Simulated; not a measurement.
# Geometry relaxation of Ir (part 1 of 2)

Ir (Fm-3m, 8 atoms in the cell), computed with DFT PBEsol, scalar-relativistic, plane waves, PAW, no spin polarisation.

The structure derives from a Materials Project entry. It belongs to a series of runs on one base structure; here: 0 of 8 Ir sites taken by Hf, cell and atoms relaxed. Figures and captions count atoms from 1; the log counts them from 0 in places.

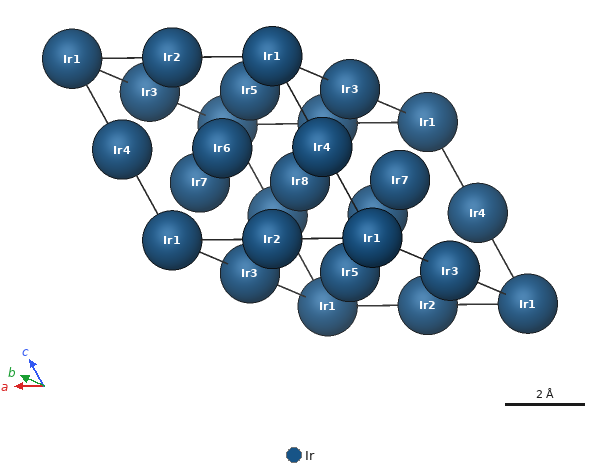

Figure 1. The starting structure (spheres-only view of the cell of the calculation, seen at an oblique angle; atoms are numbered from 1 in the order of the input).

### The input
```yaml
crystal:
  lattice:
    - [-3.8301427196, 3.8301427196, 0.0]
    - [-3.8301427196, 0.0, 3.8301427196]
    - [0.0, 3.8301427196, 3.8301427196]
  atoms:
    - { symbol: Ir, position: [0.0, 0.0, 0.0] }
    - { symbol: Ir, position: [0.5, 0.0, 0.0] }
    - { symbol: Ir, position: [0.0, 0.5, 0.0] }
    - { symbol: Ir, position: [0.0, 0.0, 0.5] }
    - { symbol: Ir, position: [0.5, 0.5, 0.0] }
    - { symbol: Ir, position: [0.5, 0.0, 0.5] }
    - { symbol: Ir, position: [0.0, 0.5, 0.5] }
    - { symbol: Ir, position: [0.5, 0.5, 0.5] }
basis:
  ecutwfc: 420
kpoints:
  mp_grid: { grid: [8, 8, 8] }
hamiltonian:
  xc: pbesol
scf:
  occupations: { method: gaussian, width: 0.1 }
output:
  forces: true
  stress: true
  eigenvalues: true
relax:
  adjacent_minimum: "off"
  f_tol: 0.015
  max_steps: 60
  cell: { stress_tol: 0.15 }
```

Run on 1 thread of Intel Xeon (Granite Rapids), 32 GiB of memory available, shared host.

Launch command:
```bash
dft run input.yaml --threads 1 --pin off --max-ram 2560MiB --backend cpu --events-out ev --progress --plain --runs-dir out
```

### The program's output
```
Engine: dft, x86_64-unknown-linux-gnu
Pseudopotentials: kind: paw
Pseudopotential: Ir, paw, valence charge 17, recommended cutoff 420 eV (normal), Ir.paw
Functional definition: PBEsol
  exchange = pbesol_x
  correlation = pbesol_c
Crystal: 8 atoms, lattice volume = 112.376 Å³
Basis set: ecut = 420 eV, 2133 PW (Γ), exchange–correlation on 80×80×80 points (8 copies of the dense FFT grid, shifted against one another)
Bands: 82, of which v1, the nominal top of the filled ones, is band 68 counted from 1 (67 counted from 0)
Symmetry: 384 space group operations
Space group: Fm-3m (ITA 225), of the structure as read, at distance tolerance 4.8e-5 Å
k-points: 29 of 512
Non-local potential: Ir, projectors of the file, l = 0: 3, l = 1: 2, l = 2: 2, l = 3: 1
PAW form: soft (Blöchl's): semilocal exchange-correlation on the pseudo side does not see the compensation charge
PAW frozen core: Ir, regenerated for the run's functional, and the local potential with it (the file was generated under x = pbe(κ = 0.804, μ = 0.2195149727645171), c = pbe(β = 0.06672455060314922))
PAW one-centre angular grid: Ir, 590 points (default); XC on 64 Gauss nodes
Initial density: superposition of atomic densities (neutral atoms: chi_scale 0, normalization atom), corrected by the library's trained network
Initial wavefunctions: pseudopotential atomic-orbital guess
Functional: x = pbesol(κ = 0.804, μ = 0.12345679012345678), c = pbesol(β = 0.046)
SCF iter   1: F=—  HF=-94392.215771 eV  |F-HF|=—  |Δ(HF+E_count)|=         —  Δρ=5.25e-3  dr2=1.18e-2  ethr=1.77e-3  ⟨swp⟩=5.0  Hψ=7509  notcnv=0  defer=28
preconditioner: auto → Kerker (q_TF=auto, 2.816 Å⁻¹)  [metal: Δε(μ)=0.010 eV  Ē_g=7.266 eV  σ=0.100 eV  W_gap=0.06  n_scr=50 (ndim 8)  ℏωp=29.7 eV  f_vac=0.000  D(μ)=10.30/eV (n_scr^D=136)]
SCF iter   2: F=—  HF=-94392.220095 eV  |F-HF|=—  |Δ(HF+E_count)|=   4.32e-3  Δρ=2.86e-3  dr2=3.20e-3  ethr=8.65e-6  ⟨swp⟩=2.1  Hψ=3581  notcnv=0  defer=33
SCF iter   3: F=—  HF=-94392.220759 eV  |F-HF|=—  |Δ(HF+E_count)|=   6.64e-4  Δρ=2.23e-4  dr2=1.97e-5  ethr=2.35e-6  ⟨swp⟩=2.0  Hψ=3226  notcnv=0  defer=33
SCF iter   4: F=—  HF=-94392.220698 eV  |F-HF|=—  |Δ(HF+E_count)|=   6.08e-5  Δρ=5.13e-5  dr2=1.12e-6  ethr=1.45e-8  ⟨swp⟩=2.1  Hψ=3964  notcnv=0  defer=33
iter 5 did not close the SCF: its close was put off for the readings that it lacked (scf_convergence_deferred on its scf_iter line)
SCF iter   5: F=-94392.220698 eV  HF=-94392.220698 eV  |F-HF|=2.91e-10  |Δ(HF+E_count)|=   3.20e-7  Δρ=7.06e-6  dr2=3.37e-8  ethr=8.22e-10  ⟨swp⟩=2.0  Hψ=3052  notcnv=0  defer=33
SCF iter   6: F=-94392.220698 eV  HF=-94392.220698 eV  |F-HF|=1.03e-9  |Δ(HF+E_count)|=   2.74e-9  Δρ=2.37e-6  dr2=3.62e-9  ethr=2.48e-11  ⟨swp⟩=5.9  Hψ=7716  notcnv=0
SCF 1 converged in 6 iterations: F = -94392.220698 eV  dr2 = 3.62e-9
  greatest PAW one-centre occupation: 1.000 electrons in one spin orbital (limit 2), on the Ir atom at site 7 (counted from 0), in its partial waves of l = 0
relax step   1: F+E_penalty+E_count = -94392.22069847 eV  Δ(F+E_penalty+E_count) = +0.000e0 eV  max|allowed force component| = 6.704e-29 eV/Å  Δτ_max = 0.0000 Å  P = +0.322 GPa  Ω = 112.376 Å³  (6 SCF iters, dr2 threshold 1.00e-7 eV, accepted)
Crystal: 8 atoms, lattice volume = 112.660 Å³
Basis set: ecut = 420 eV, 2229 PW (Γ), exchange–correlation on 80×80×80 points (8 copies of the dense FFT grid, shifted against one another)
Initial density: handed on by an earlier stage of this run
Initial wavefunctions: those handed on with the density
iter 1 solved again at ethr=5.07e-9 eV; its pass at ethr=3.10e-3 eV (dr2=6.89e-6 eV) is discarded
SCF iter   1: F=—  HF=-94392.220289 eV  |F-HF|=—  |Δ(HF+E_count)|=         —  Δρ=1.12e-4  dr2=7.52e-6  ethr=5.07e-9  ⟨swp⟩=3.2  Hψ=10717  notcnv=0
preconditioner: auto → Kerker (q_TF=auto, 2.815 Å⁻¹)  [metal: Δε(μ)=0.007 eV  Ē_g=7.236 eV  σ=0.100 eV  W_gap=0.04  n_scr=50 (ndim 8)  ℏωp=29.7 eV  f_vac=0.000  D(μ)=10.24/eV (n_scr^D=136)]
SCF iter   2: F=—  HF=-94392.220288 eV  |F-HF|=—  |Δ(HF+E_count)|=   9.07e-7  Δρ=6.38e-5  dr2=2.23e-6  ethr=5.07e-9  ⟨swp⟩=1.7  Hψ=3083  notcnv=0
iter 3 did not close the SCF: its close was put off for the readings that it lacked (scf_convergence_deferred on its scf_iter line)
SCF iter   3: F=-94392.220289 eV  HF=-94392.220289 eV  |F-HF|=1.02e-10  |Δ(HF+E_count)|=   2.03e-7  Δρ=5.59e-6  dr2=1.44e-8  ethr=1.64e-9  ⟨swp⟩=2.0  Hψ=3372  notcnv=0
iter 4 did not close the SCF: its close was put off for the readings that it lacked (scf_convergence_deferred on its scf_iter line)
SCF iter   4: F=-94392.220289 eV  HF=-94392.220289 eV  |F-HF|=7.28e-11  |Δ(HF+E_count)|=   1.11e-9  Δρ=8.81e-7  dr2=6.04e-10  ethr=1.06e-11  ⟨swp⟩=2.3  Hψ=4198  notcnv=0
iter 5 did not close the SCF: its close was put off for the readings that it lacked (scf_convergence_deferred on its scf_iter line)
SCF iter   5: F=-94392.220289 eV  HF=-94392.220289 eV  |F-HF|=1.46e-11  |Δ(HF+E_count)|=  5.82e-11  Δρ=1.48e-7  dr2=2.22e-11  ethr=1.00e-12  ⟨swp⟩=1.1  Hψ=2380  notcnv=0
SCF iter   6: F=-94392.220289 eV  HF=-94392.220289 eV  |F-HF|=1.46e-11  |Δ(HF+E_count)|=  2.91e-11  Δρ=3.89e-8  dr2=1.45e-12  ethr=1.00e-12  ⟨swp⟩=1.0  Hψ=4872  notcnv=0
SCF 2 converged in 6 iterations: F = -94392.220289 eV  dr2 = 1.45e-12
relax step   2: F+E_penalty+E_count = -94392.22028855 eV  Δ(F+E_penalty+E_count) = +4.099e-4 eV  max|allowed force component| = 3.997e-29 eV/Å  Δτ_max = 0.0000 Å  P = -0.645 GPa  Ω = 112.660 Å³  energy of the carried Pulay correction = -1.220e-4 eV  (6 SCF iters, dr2 threshold 2.60e-7 eV, rejected (line search))
Crystal: 8 atoms, lattice volume = 112.471 Å³
iter 1 solved again at ethr=2.36e-9 eV; its pass at ethr=3.10e-3 eV (dr2=3.22e-6 eV) is discarded
SCF iter   1: F=—  HF=-94392.220753 eV  |F-HF|=—  |Δ(HF+E_count)|=         —  Δρ=7.40e-5  dr2=3.29e-6  ethr=2.36e-9  ⟨swp⟩=3.4  Hψ=10757  notcnv=0
preconditioner: auto → Kerker (q_TF=auto, 2.816 Å⁻¹)  [metal: Δε(μ)=0.007 eV  Ē_g=7.252 eV  σ=0.100 eV  W_gap=0.04  n_scr=50 (ndim 8)  ℏωp=29.7 eV  f_vac=0.000  D(μ)=10.22/eV (n_scr^D=136)]
SCF iter   2: F=—  HF=-94392.220752 eV  |F-HF|=—  |Δ(HF+E_count)|=   9.23e-7  Δρ=4.21e-5  dr2=9.64e-7  ethr=2.36e-9  ⟨swp⟩=1.4  Hψ=2830  notcnv=0
SCF iter   3: F=—  HF=-94392.220752 eV  |F-HF|=—  |Δ(HF+E_count)|=   9.47e-8  Δρ=3.68e-6  dr2=5.87e-9  ethr=7.09e-10  ⟨swp⟩=2.0  Hψ=3360  notcnv=0
iter 4 did not close the SCF: its close was put off for the readings that it lacked (scf_convergence_deferred on its scf_iter line)
SCF iter   4: F=-94392.220752 eV  HF=-94392.220752 eV  |F-HF|=2.91e-11  |Δ(HF+E_count)|=  5.09e-10  Δρ=5.82e-7  dr2=2.27e-10  ethr=4.32e-12  ⟨swp⟩=2.4  Hψ=4128  notcnv=0
iter 5 did not close the SCF: its close was put off for the readings that it lacked (scf_convergence_deferred on its scf_iter line)
SCF iter   5: F=-94392.220752 eV  HF=-94392.220752 eV  |F-HF|=1.46e-11  |Δ(HF+E_count)|=  2.91e-11  Δρ=9.39e-8  dr2=8.44e-12  ethr=1.00e-12  ⟨swp⟩=1.0  Hψ=2378  notcnv=0
SCF iter   6: F=-94392.220752 eV  HF=-94392.220752 eV  |F-HF|=1.16e-10  |Δ(HF+E_count)|=  8.73e-11  Δρ=2.65e-8  dr2=7.27e-13  ethr=1.00e-12  ⟨swp⟩=1.1  Hψ=4881  notcnv=0
SCF 3 converged in 6 iterations: F = -94392.220752 eV  dr2 = 7.27e-13
relax step   3: F+E_penalty+E_count = -94392.22075221 eV  Δ(F+E_penalty+E_count) = -5.374e-5 eV  max|allowed force component| = 3.164e-28 eV/Å  Δτ_max = 0.0000 Å  P = -0.001 GPa  Ω = 112.471 Å³  energy of the carried Pulay correction = -4.058e-5 eV  (6 SCF iters, accepted)
Initial wavefunctions: pseudopotential atomic-orbital guess (no wavefunctions were taken with the density)
iter 1 solved again at ethr=2.53e-8 eV; its pass at ethr=3.10e-3 eV (dr2=3.44e-5 eV) is discarded
SCF iter   1: F=—  HF=-94392.220809 eV  |F-HF|=—  |Δ(HF+E_count)|=         —  Δρ=3.38e-6  dr2=2.26e-9  ethr=2.53e-8  ⟨swp⟩=4.2  Hψ=14458  notcnv=0
eigensolver tolerance schedule: the retry pair's looser diagonalisation over-reported the residual by 15221.56 of it (diagonalisation noise at 0.14 of the residual, at the tolerance the schedule requests for it); recorded, not acted on — ethr = c·dr2/N_el stays at c = 1.0e-1
SCF iter   2: F=—  HF=-94392.220809 eV  |F-HF|=—  |Δ(HF+E_count)|=   8.24e-7  Δρ=1.77e-6  dr2=5.56e-10  ethr=1.66e-12  ⟨swp⟩=2.7  Hψ=4925  notcnv=0
iter 3 did not close the SCF: its close was put off for the readings that it lacked (scf_convergence_deferred on its scf_iter line)
SCF iter   3: F=-94392.220809 eV  HF=-94392.220809 eV  |F-HF|=1.46e-11  |Δ(HF+E_count)|=  7.28e-11  Δρ=1.56e-7  dr2=4.11e-12  ethr=1.00e-12  ⟨swp⟩=1.0  Hψ=2381  notcnv=0
iter 4 did not close the SCF: its close was put off for the readings that it lacked (scf_convergence_deferred on its scf_iter line)
SCF iter   4: F=-94392.220809 eV  HF=-94392.220809 eV  |F-HF|=0.00e0  |Δ(HF+E_count)|=  1.46e-11  Δρ=2.13e-8  dr2=1.87e-13  ethr=1.00e-12  ⟨swp⟩=1.0  Hψ=2378  notcnv=0
iter 5 did not close the SCF: its close was put off for the readings that it lacked (scf_convergence_deferred on its scf_iter line)
SCF iter   5: F=-94392.220809 eV  HF=-94392.220809 eV  |F-HF|=5.82e-11  |Δ(HF+E_count)|=  4.37e-11  Δρ=4.46e-9  dr2=1.21e-14  ethr=1.00e-12  ⟨swp⟩=1.0  Hψ=2378  notcnv=0
iter 6 did not close the SCF: its close was put off for the readings that it lacked (scf_convergence_deferred on its scf_iter line)
SCF iter   6: F=-94392.220809 eV  HF=-94392.220809 eV  |F-HF|=1.46e-11  |Δ(HF+E_count)|=  2.91e-11  Δρ=6.22e-10  dr2=1.51e-16  ethr=1.00e-12  ⟨swp⟩=1.0  Hψ=2378  notcnv=0
SCF iter   7: F=-94392.220809 eV  HF=-94392.220809 eV  |F-HF|=1.46e-11  |Δ(HF+E_count)|=  4.37e-11  Δρ=2.02e-10  dr2=3.80e-17  ethr=1.00e-12  ⟨swp⟩=1.0  Hψ=4872  notcnv=0
SCF 4 converged in 7 iterations: F = -94392.220809 eV  dr2 = 3.80e-17
relax step   4: F+E_penalty+E_count = -94392.22080859 eV  Δ(F+E_penalty+E_count) = -5.638e-5 eV  max|allowed force component| = 2.586e-28 eV/Å  Δτ_max = 0.0000 Å  P = -0.002 GPa  Ω = 112.471 Å³  stress off target by 2.30e-3 GPa  SCF on the basis re-selected at this cell (its energy is not comparable with the rows above)  (7 SCF iters)
```

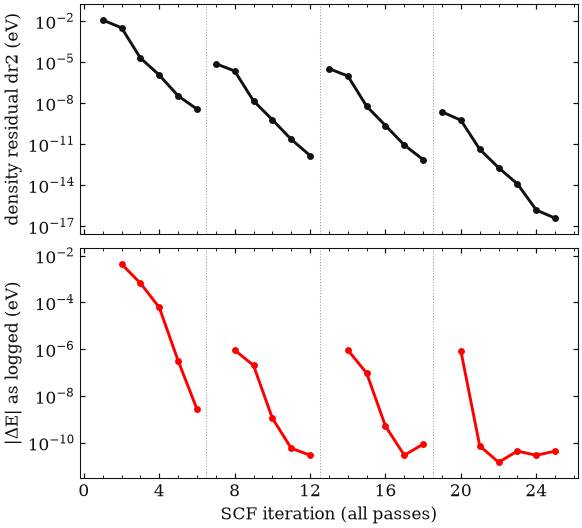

Figure 2. Convergence of the self-consistent field: density residual dr2 and size of the energy change against the SCF iteration. The dotted lines part the SCF passes of the relaxation: geometry steps, rejected trials and re-solves on a re-selected basis. The passes take 6, 6, 6 and 7 iterations.

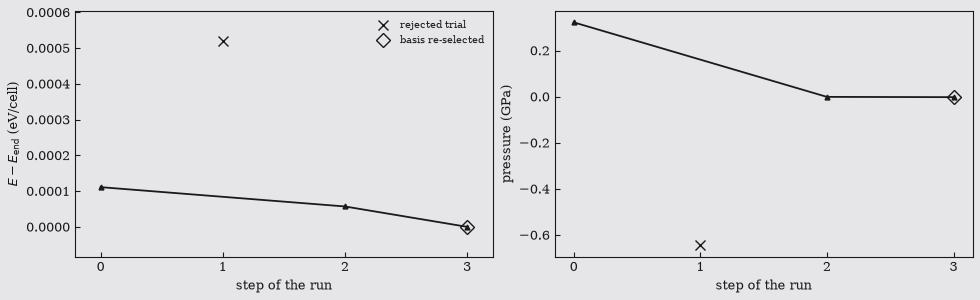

Figure 3. Progress of the relaxation, step by step (the first geometry is step 0 here and step 1 in the log). After 2 geometry steps the energy has fallen by 0.1 meV per cell of the calculation. All forces vanish by symmetry, so only the cell relaxes. Pressure: 0.32 GPa at the start and 0.00 GPa at the end. The line search rejected the trial step at point 1 (counted from 0) and went back. No atom moves by more than 0.005 Å relative to the cell. The volume changes by +0.1 %, with a = b = c 5.417 → 5.418 Å (0.0 %). The space group stays Fm-3m (No. 225). A last SCF at the same geometry on a re-selected plane-wave basis shifts the energy by −0.1 meV per cell of the calculation.

```
basis re-selected at this cell: Δ(F+E_penalty+E_count) = -5.638e-5 eV, ΔP = -0.001 GPa vs the last step (what re-selecting the basis moved, of the pressure what is left beyond the Pulay correction that the steps carried, after the strain that the cell walked since its last selection, with what the two solves' SCF thresholds leave and, on support functions, any second-order correction that the steps lacked; it is no measure of the basis error at this ecutwfc). This SCF's stress stands 2.30e-3 GPa from its target on what of the cell is left free (relax.cell.stress_tol is 1.50e-1 GPa) and its largest allowed force component is 2.59e-28 eV/Å (relax.f_tol is 1.50e-2 eV/Å): within both
SCF converged after 7 iterations
Free energy (F): -94392.220809 eV
Harris-Foulkes:  -94392.220809 eV  (|F-HF|=1.46e-11)
Internal energy: -94392.169716 eV  (E = F + TS)
E sigma→0 (E₀):  -94392.195263 eV
Entropy (-TS):   -0.051092 eV (-6.387 meV/atom)
Fermi energy:    25.858990 eV
```

Timing: the PBEsol cell relaxation behind this (8 atoms in its input) took 29 s on one thread of Intel Xeon 6975P-C (Granite Rapids). The machine was shared with other jobs. The program was a development build.
